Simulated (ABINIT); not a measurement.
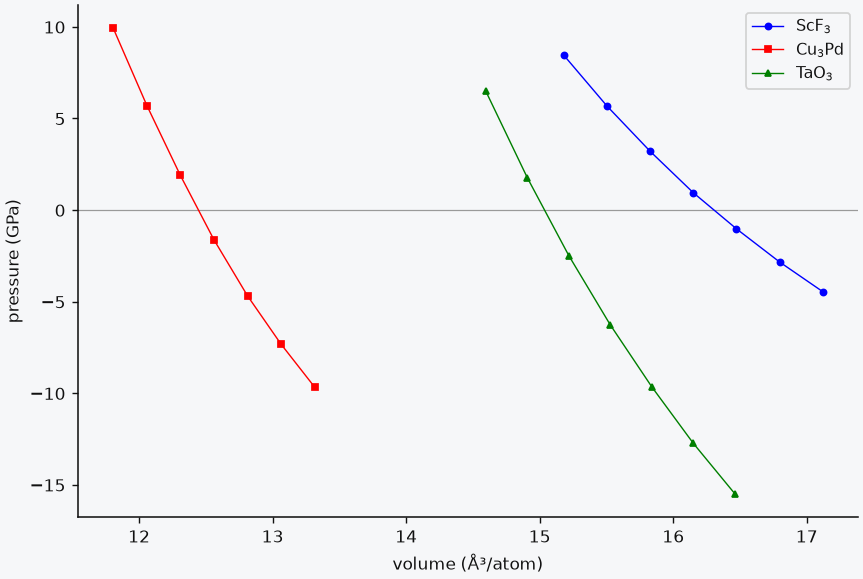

The picture above shows the pressure against volume, with one curve for each compound, for Cu₃Pd, ScF₃ and TaO₃ (all in space group Pm-3m (No. 221)).

Calculation (ABINIT 10.8.3): plane-wave DFT, no spin polarisation; energies at scaled volumes of the given cell, shape and fractions fixed, counted from the fit's minimum, third-order Birch-Murnaghan fit. Level: r2SCAN.

- occupations: Fermi–Dirac
- smearing width: 0.05 eV
- potentials: JTH PAW PBE v2.0

Settings that differ: ScF3: wave cutoff 762 eV, k mesh 7×7×7; Cu3Pd: wave cutoff 844 eV, k mesh 5×5×5; TaO3: wave cutoff 762 eV, k mesh 7×7×7.

Order the curves by fitted equilibrium volume, smallest first.

Cu₃Pd 12.472, TaO₃ 15.086, ScF₃ 16.443 Å³/atom.

Order the curves by fitted bulk modulus, smallest first.

ScF₃ 99.5, Cu₃Pd 168.3, TaO₃ 203.8 GPa.

For ScF₃: how does the pressure vary with volume?

It falls from 8.44 GPa at volume 15.18 Å³/atom to −4.46 GPa at 17.12 Å³/atom, and changes sign near 16.30 Å³/atom.

For Cu₃Pd: read off the course of the pressure.

It falls from 9.91 GPa at volume 11.81 Å³/atom to −9.67 GPa at 13.31 Å³/atom, and changes sign near 12.44 Å³/atom.

Note: coarse k mesh (Cu3Pd); pressures at fixed basis lie under the slope of the energies.

Cost: 3 timed runs behind this (r2SCAN equation of state; inputs of 4 atoms) needed 5.4 to 14 min of wall time each, on 4 MPI ranks of various AMD EPYC, Arm Neoverse and Intel Xeon processors. Launch command: `mpirun --bind-to none -np 4 abinit run.abi > log 2>&1`. The hosts were shared, so the times are rough.
